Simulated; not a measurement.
# AlLiH₂ (singlet): one geometry, many settings at distance Al1–Li2 = 4.166 Å

What do other methods and options give for AlLiH₂ (singlet) at this geometry, and how long do they take?

Computed with an electronic-structure code, Gaussian basis. Level: the settings change from run to run.

41 further runs of the same task are left out: 22 for a known fault of the program, 15 that didn't finish, 4 set aside as unsound or not needed.

## 1. The geometry

The geometry derives from a PBE0/def2-TZVP stationary point (not a proven minimum). One bond is set to the value named and the two fragments are kept rigid.

4 atoms, charge 0, spin multiplicity 1.

Atoms are counted from 1 here; the program's logs count them from 0.

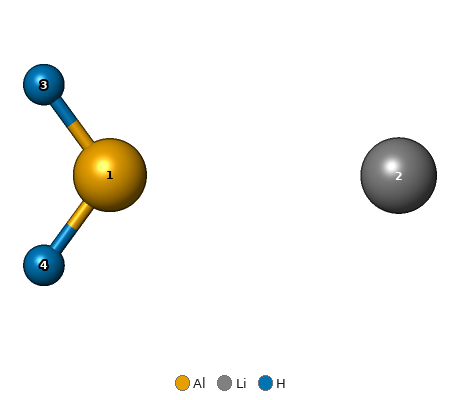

The geometry (aluminium amber, lithium grey, hydrogen blue); atoms are numbered from 1 in the order of the file.

## 2. HF/6-31++G**

Contents of in.yaml:

```yaml
crystal:
  periodic: [false, false, false]
  atoms:
    - {symbol: Al, position_ang: [0.000000, 0.000000, 0.751181]}
    - {symbol: Li, position_ang: [0.000000, 0.000000, -3.414819]}
    - {symbol: H, position_ang: [0.000000, 1.307862, 1.703590]}
    - {symbol: H, position_ang: [0.000000, -1.307862, 1.703590]}
basis:
  gaussian: {orbitals: "6-31++G**"}
magnetization: {spin_polarized: false}
hamiltonian: {xc: hf}
scf: {lower_state_search: full}
output: {orbitals: {seedname: orbitals}}
```

Run with:

```console
$ dft run in.yaml --threads 1 --pin off --events-out ev --progress --plain --max-ram 2393MiB
```

The log of the run:

```text
Functional definition: HF
  name "HF"
  cite "Fock, Z. Phys. 61, 126 (1930) doi:10.1007/BF01340294"
  parent pbe
  exchange = exact_x
  correlation = 0
577 factors; their error is unknown
mean field evaluation 1: about -6813.3980 eV, gradient 9.0e0 eV
mean field evaluation 2: about -6814.1335 eV, gradient 2.9e0 eV
mean field evaluation 4: about -6814.2251 eV, gradient 1.8e-1 eV
mean field evaluation 8: about -6814.5308 eV, gradient 7.6e-2 eV
mean field -6814.53085860 eV, -250.4293899985 hartree, gradient 3.4e-5 eV, S^2 0.000000; 0 other end points of the search recorded, 0 dependent functions left out
reference -6814.53085860 eV, -250.4293899985 hartree; 9, 9 occupied and 45, 45 virtual orbitals, 577 factors
Total energy: -6814.53085860 eV, -250.4293899985 hartree
```

It took 0.15 s on 1 thread of AMD EPYC 9B14, shared host.

## 3. MRCISD+Q(6,7)/6-31G

in.yaml, as its differences from that of step 2:

```diff
@@ -8,6 +8,4 @@
 basis:
-  gaussian: {orbitals: "6-31++G**"}
-magnetization: {spin_polarized: false}
-hamiltonian: {xc: hf}
-scf: {lower_state_search: full}
-output: {orbitals: {seedname: orbitals}}
+  gaussian: {orbitals: 6-31G}
+correlation: {method: fic_mrcisd_q, electrons: outside_noble_gas, active_space: {window: {electrons: 6, orbitals: 7}}}
+scf: {lower_state_search: light}
```

The command is unchanged.

The log of the run:

```text
Functional definition: HF
  name "HF"
  cite "Fock, Z. Phys. 61, 126 (1930) doi:10.1007/BF01340294"
  parent pbe
  exchange = exact_x
  correlation = 0
328 factors; integrals over basis functions are off by at most 1.5e-4 eV
mean field evaluation 1: about -6813.3980 eV, gradient 6.7e0 eV
mean field evaluation 2: about -6813.4011 eV, gradient 6.7e0 eV
mean field evaluation 4: about -6813.9321 eV, gradient 5.5e-1 eV
mean field evaluation 8: about -6813.9362 eV, gradient 3.6e-4 eV
mean field evaluation 16: about -6808.9788 eV, gradient 2.2e-3 eV
mean field evaluation 32: about -6808.9788 eV, gradient 2.6e-3 eV
mean field -6813.93619207 eV, -250.4075364067 hartree, gradient 1.8e-6 eV, S^2 0.000000; 3 other end points of the search recorded, 0 dependent functions left out; unrestricted orbitals would lower it
reference -6813.93619207 eV, -250.4075364067 hartree; 9, 9 occupied and 17, 17 virtual orbitals, 328 factors
state -6815.59346054 eV, -250.4684398998 hartree
contracted CI cycle   1: correlation 0.00000000 eV, 0.0000000000 hartree, residual 3.33e0 eV
contracted CI cycle   2: correlation -0.30747465 eV, -0.0112994849 hartree, residual 1.05e0 eV
contracted CI cycle   3: correlation -0.33366164 eV, -0.0122618391 hartree, residual 3.20e-1 eV
contracted CI cycle   4: correlation -0.33622152 eV, -0.0123559130 hartree, residual 1.27e-1 eV
contracted CI cycle   5: correlation -0.33672034 eV, -0.0123742442 hartree, residual 5.14e-2 eV
contracted CI cycle   6: correlation -0.33680147 eV, -0.0123772257 hartree, residual 2.05e-2 eV
contracted CI cycle   7: correlation -0.33681110 eV, -0.0123775796 hartree, residual 6.61e-3 eV
contracted CI cycle   8: correlation -0.33681226 eV, -0.0123776222 hartree, residual 2.29e-3 eV
contracted CI cycle   9: correlation -0.33681241 eV, -0.0123776278 hartree, residual 8.40e-4 eV
state -6815.59346054 eV, -250.4684398998 hartree; corrected -6815.93512003 eV, -250.4809956544 hartree
Total energy: -6815.93512003 eV, -250.4809956544 hartree
```

Wall time 2 s (1 thread of AMD EPYC 9B14, shared host).

From the report: 321 determinants; active occupations 1.97, 1.97, 1.73, 0.27, 0.03, 0.02, 0.01.

## 4. NEVPT4(SD)(6,3)/6-31G

in.yaml, as its differences from that of step 3:

```diff
@@ -9,3 +9,2 @@
   gaussian: {orbitals: 6-31G}
-correlation: {method: fic_mrcisd_q, electrons: outside_noble_gas, active_space: {window: {electrons: 6, orbitals: 7}}}
-scf: {lower_state_search: light}
+correlation: {method: fic_nevpt4_sd, electrons: all, active_space: {window: {electrons: 6, orbitals: 3}}}
```

The command is unchanged.

The log of the run:

```text
Functional definition: HF
  name "HF"
  cite "Fock, Z. Phys. 61, 126 (1930) doi:10.1007/BF01340294"
  parent pbe
  exchange = exact_x
  correlation = 0
328 factors; integrals over basis functions are off by at most 1.5e-4 eV
mean field evaluation 1: about -6813.3980 eV, gradient 6.7e0 eV
mean field evaluation 2: about -6813.4011 eV, gradient 6.7e0 eV
mean field evaluation 4: about -6813.9321 eV, gradient 5.5e-1 eV
mean field evaluation 8: about -6813.9362 eV, gradient 3.6e-4 eV
mean field evaluation 16: about -6808.9788 eV, gradient 2.2e-3 eV
mean field evaluation 32: about -6808.9788 eV, gradient 2.6e-3 eV
mean field -6813.93619207 eV, -250.4075364067 hartree, gradient 1.8e-6 eV, S^2 0.000000; 3 other end points of the search recorded, 0 dependent functions left out; unrestricted orbitals would lower it
reference -6813.93619207 eV, -250.4075364067 hartree; 9, 9 occupied and 17, 17 virtual orbitals, 328 factors
state -6813.93619207 eV, -250.4075364067 hartree
state -6813.93619207 eV, -250.4075364067 hartree; corrected -6815.66377917 eV, -250.4710240617 hartree
Total energy: -6815.66377917 eV, -250.4710240617 hartree
```

Wall time 0.45 s (1 thread of AMD EPYC 9B14, shared host).

From the report: 1 determinant; active occupations 2.00, 2.00, 2.00.

## 5. MP2 on RHF/6-31G

in.yaml, as its differences from that of step 4:

```diff
@@ -9,2 +9,4 @@
   gaussian: {orbitals: 6-31G}
-correlation: {method: fic_nevpt4_sd, electrons: all, active_space: {window: {electrons: 6, orbitals: 3}}}
+magnetization: {spin_polarized: false}
+correlation: {method: mp2, electrons: outside_noble_gas}
+output: {forces: true}
```

Same command.

The log of the run:

```text
Functional definition: HF
  name "HF"
  cite "Fock, Z. Phys. 61, 126 (1930) doi:10.1007/BF01340294"
  parent pbe
  exchange = exact_x
  correlation = 0
328 factors; integrals over basis functions are off by at most 1.5e-4 eV
mean field evaluation 1: about -6813.3980 eV, gradient 6.7e0 eV
mean field evaluation 2: about -6813.4011 eV, gradient 6.7e0 eV
mean field evaluation 4: about -6813.9321 eV, gradient 5.5e-1 eV
mean field evaluation 8: about -6813.9362 eV, gradient 3.6e-4 eV
mean field evaluation 16: about -6808.9788 eV, gradient 2.2e-3 eV
mean field evaluation 32: about -6808.9788 eV, gradient 2.6e-3 eV
mean field -6813.93619207 eV, -250.4075364067 hartree, gradient 1.8e-6 eV, S^2 0.000000; 3 other end points of the search recorded, 0 dependent functions left out; unrestricted orbitals would lower it
6 core orbitals not correlated: weight in the atoms' cores, before any rotation towards them, 1.000 or more for the frozen orbitals, at most 0.000 for the correlated occupied ones
reference -6813.93619207 eV, -250.4075364067 hartree; 3, 3 occupied and 17, 17 virtual orbitals, 328 factors
second order -1.26804029 eV of doubles, -0.00000000 eV of singles
the calculation of the forces begins
Total energy: -6815.20423236 eV, -250.4541360278 hartree
Atom 0 at     0.000000     0.000000     0.751181 Å, force    -0.000000    -0.000000    -0.942775 eV/Å
Atom 1 at     0.000000     0.000000    -3.414819 Å, force     0.000000    -0.000000     0.883555 eV/Å
Atom 2 at     0.000000     1.307862     1.703590 Å, force     0.000000     0.333061     0.029610 eV/Å
Atom 3 at     0.000000    -1.307862     1.703590 Å, force     0.000000    -0.333061     0.029610 eV/Å
Dipole moment:     0.000000     0.000000    -1.545544 e Å
```

It took 0.21 s on 1 thread of AMD EPYC 9B14, shared host.

## 6. BCCD on RHF/6-31G

in.yaml, as its differences from that of step 5:

```diff
@@ -10,3 +10,5 @@
 magnetization: {spin_polarized: false}
-correlation: {method: mp2, electrons: outside_noble_gas}
+hamiltonian: {pseudopotentials: {relativity: scalar}}
+correlation: {method: bccd, electrons: outside_noble_gas}
+scf: {omitted_lower_state_checks: [cluster_reference]}
 output: {forces: true}
```

The command is unchanged.

The log of the run:

```text
Functional definition: HF
  name "HF"
  cite "Fock, Z. Phys. 61, 126 (1930) doi:10.1007/BF01340294"
  parent pbe
  exchange = exact_x
  correlation = 0
these checks for a lower state are left out or cut short: cluster_reference
328 factors; integrals over basis functions are off by at most 1.5e-4 eV
mean field evaluation 1: about -6824.1958 eV, gradient 6.7e0 eV
mean field evaluation 2: about -6824.1988 eV, gradient 6.7e0 eV
mean field evaluation 4: about -6824.7313 eV, gradient 5.5e-1 eV
mean field evaluation 8: about -6824.7353 eV, gradient 3.6e-4 eV
mean field evaluation 16: about -6819.7751 eV, gradient 2.3e-3 eV
mean field evaluation 32: about -6819.7751 eV, gradient 2.7e-3 eV
mean field -6824.73530883 eV, -250.8043966276 hartree, gradient 1.8e-6 eV, S^2 0.000000; 3 other end points of the search recorded, 0 dependent functions left out; unrestricted orbitals would lower it
6 core orbitals not correlated: weight in the atoms' cores, before any rotation towards them, 1.000 or more for the frozen orbitals, at most 0.000 for the correlated occupied ones
reference -6824.73530883 eV, -250.8043966276 hartree; 3, 3 occupied and 17, 17 virtual orbitals, 328 factors
second order -1.26953924 eV of doubles, -0.00000000 eV of singles
cycle   1  -1.63821315 eV  change   -3.7e-1 eV  update   9.3e-2
cycle   2  -1.88445529 eV  change   -2.5e-1 eV  update   5.3e-2
cycle   3  -1.94419451 eV  change   -6.0e-2 eV  update   2.8e-2
cycle   4  -1.93357904 eV  change    1.1e-2 eV  update   1.4e-2
cycle   5  -1.93859139 eV  change   -5.0e-3 eV  update   7.0e-3
cycle   6  -1.93972894 eV  change   -1.1e-3 eV  update   3.1e-3
cycle   7  -1.93677756 eV  change    3.0e-3 eV  update   1.2e-3
cycle   8  -1.93787397 eV  change   -1.1e-3 eV  update   6.9e-4
cycle   9  -1.93809801 eV  change   -2.2e-4 eV  update   1.4e-4
cycle  10  -1.93801651 eV  change    8.1e-5 eV  update   3.6e-5
cycle  11  -1.93801888 eV  change   -2.4e-6 eV  update   1.1e-5
cycle  12  -1.93801682 eV  change    2.1e-6 eV  update   4.1e-6
cycle  13  -1.93801799 eV  change   -1.2e-6 eV  update   1.8e-6
the calculation of the forces begins
Total energy: -6826.67332682 eV, -250.8756174752 hartree
Relativity: scalar
Atom 0 at     0.000000     0.000000     0.751181 Å, force    -0.000000    -0.000000    -0.744684 eV/Å
Atom 1 at     0.000000     0.000000    -3.414819 Å, force    -0.000000    -0.000000     0.652693 eV/Å
Atom 2 at     0.000000     1.307862     1.703590 Å, force     0.000000     0.416622     0.045995 eV/Å
Atom 3 at     0.000000    -1.307862     1.703590 Å, force     0.000000    -0.416622     0.045995 eV/Å
Dipole moment:     0.000000     0.000000    -1.166326 e Å
Checks for a lower state left out: cluster_reference
```

Run time: 0.39 s. Hardware: 1 thread of AMD EPYC 9B14, shared host.

From the report: correlation -1.9380 eV; largest double amplitude 0.23.

## 7. BCCD(T)/x2c-TZVPPall

in.yaml, as its differences from that of step 6:

```diff
@@ -8,7 +8,6 @@
 basis:
-  gaussian: {orbitals: 6-31G}
+  gaussian: {orbitals: x2c-TZVPPall}
 magnetization: {spin_polarized: false}
-hamiltonian: {pseudopotentials: {relativity: scalar}}
-correlation: {method: bccd, electrons: outside_noble_gas}
+hamiltonian: {xc: {name: PBE}}
+correlation: {method: bccd_t, electrons: outside_noble_gas}
 scf: {omitted_lower_state_checks: [cluster_reference]}
-output: {forces: true}
```

The command is unchanged.

The log of the run:

```text
Functional definition: PBE
  name "PBE"
  cite "Perdew, Burke & Ernzerhof, Phys. Rev. Lett. 77, 3865 (1996) doi:10.1103/PhysRevLett.77.3865"
  parent pbe
  parameter kappa = 0.804
  parameter beta = 0.06672455060314922
  exchange = pbe_x(kappa = kappa, mu = beta*pi^2/3)
  correlation = pbe_c(beta = beta)
these checks for a lower state are left out or cut short: cluster_reference
542 factors; integrals over basis functions are off by at most 8.2e-4 eV
mean field evaluation 1: about -6836.3160 eV, gradient 1.9e1 eV
mean field evaluation 2: about -6836.3066 eV, gradient 1.9e1 eV
mean field evaluation 4: about -6839.0034 eV, gradient 4.5e0 eV
mean field evaluation 8: about -6839.3991 eV, gradient 1.1e0 eV
mean field evaluation 16: about -6839.4101 eV, gradient 5.4e-4 eV
mean field evaluation 32: about -6838.2775 eV, gradient 4.3e0 eV
mean field -6839.41007843 eV, -251.3436844636 hartree, gradient 5.0e-6 eV, S^2 0.000000; 1 other end points of the search recorded, 0 dependent functions left out; unrestricted orbitals would lower it
6 core orbitals not correlated: weight in the atoms' cores, before any rotation towards them, 1.000 or more for the frozen orbitals, at most 0.000 for the correlated occupied ones
reference -6826.38577503 eV, -250.8650501419 hartree; 3, 3 occupied and 80, 80 virtual orbitals, 542 factors
second order -2.77324306 eV of doubles, -0.24163884 eV of singles
cycle   1  -3.40080217 eV  change   -3.9e-1 eV  update   8.0e-2
cycle   2  -3.57268489 eV  change   -1.7e-1 eV  update   3.8e-2
cycle   3  -3.63204218 eV  change   -5.9e-2 eV  update   1.8e-2
cycle   4  -3.63774257 eV  change   -5.7e-3 eV  update   6.7e-3
cycle   5  -3.63586960 eV  change    1.9e-3 eV  update   3.0e-3
cycle   6  -3.63560966 eV  change    2.6e-4 eV  update   1.1e-3
cycle   7  -3.63587701 eV  change   -2.7e-4 eV  update   6.2e-4
cycle   8  -3.63604893 eV  change   -1.7e-4 eV  update   3.6e-4
cycle   9  -3.63623232 eV  change   -1.8e-4 eV  update   1.5e-4
cycle  10  -3.63616434 eV  change    6.8e-5 eV  update   6.1e-5
cycle  11  -3.63616180 eV  change    2.5e-6 eV  update   1.9e-5
cycle  12  -3.63616692 eV  change   -5.1e-6 eV  update   5.2e-6
cycle  13  -3.63616887 eV  change   -2.0e-6 eV  update   2.1e-6
perturbative correction -0.09694892 eV, -0.0035628071 hartree
Total energy: -6830.11889282 eV, -251.0022396903 hartree
Relativity: scalar
Checks for a lower state left out: cluster_reference
```

It took 2.5 s on 1 thread of AMD EPYC 9B14, shared host; peak memory 0.26 GiB.

From the report: correlation -3.7331 eV; largest double amplitude 0.17.

## 8. The runs in one table

Where basis and cores are those of an earlier FCI/6-31G run (-6815.9481 eV), and the state is the same kind, the miss against it is given.

```csv
level,correlated,functions,energy (eV),from FCI (meV),time
HF/6-31++G**,,54,-6814.5309,,0.15 s
"MRCISD+Q(6,7)/6-31G",outside noble gas,26,-6815.9351,12.9,2 s
"NEVPT4(SD)(6,3)/6-31G",all,26,-6815.6638,,0.45 s
MP2 on RHF/6-31G,outside noble gas,26,-6815.2042,743.8,0.21 s
BCCD on RHF/6-31G (relativity set),outside noble gas,26,-6826.6733,,0.39 s
BCCD(T)/x2c-TZVPPall (on PBE orbitals),outside noble gas,89,-6830.1189,,2.5 s
```

## 9. Results

| quantity | value |
| --- | --- |
| runs | 6 |
| quickest | HF/6-31++G**, 0.15 s |
| slowest | BCCD(T)/x2c-TZVPPall (on PBE orbitals), 2.5 s |

In words: Total energies in different bases, with other cores or another treatment of relativity can't be set against each other. BCCD(T)/x2c-TZVPPall (on PBE orbitals) took 17 times as long as HF/6-31++G**; the jobs differ in more than the method. Among the correlated runs with a miss given, it spans +13 to +744 meV.
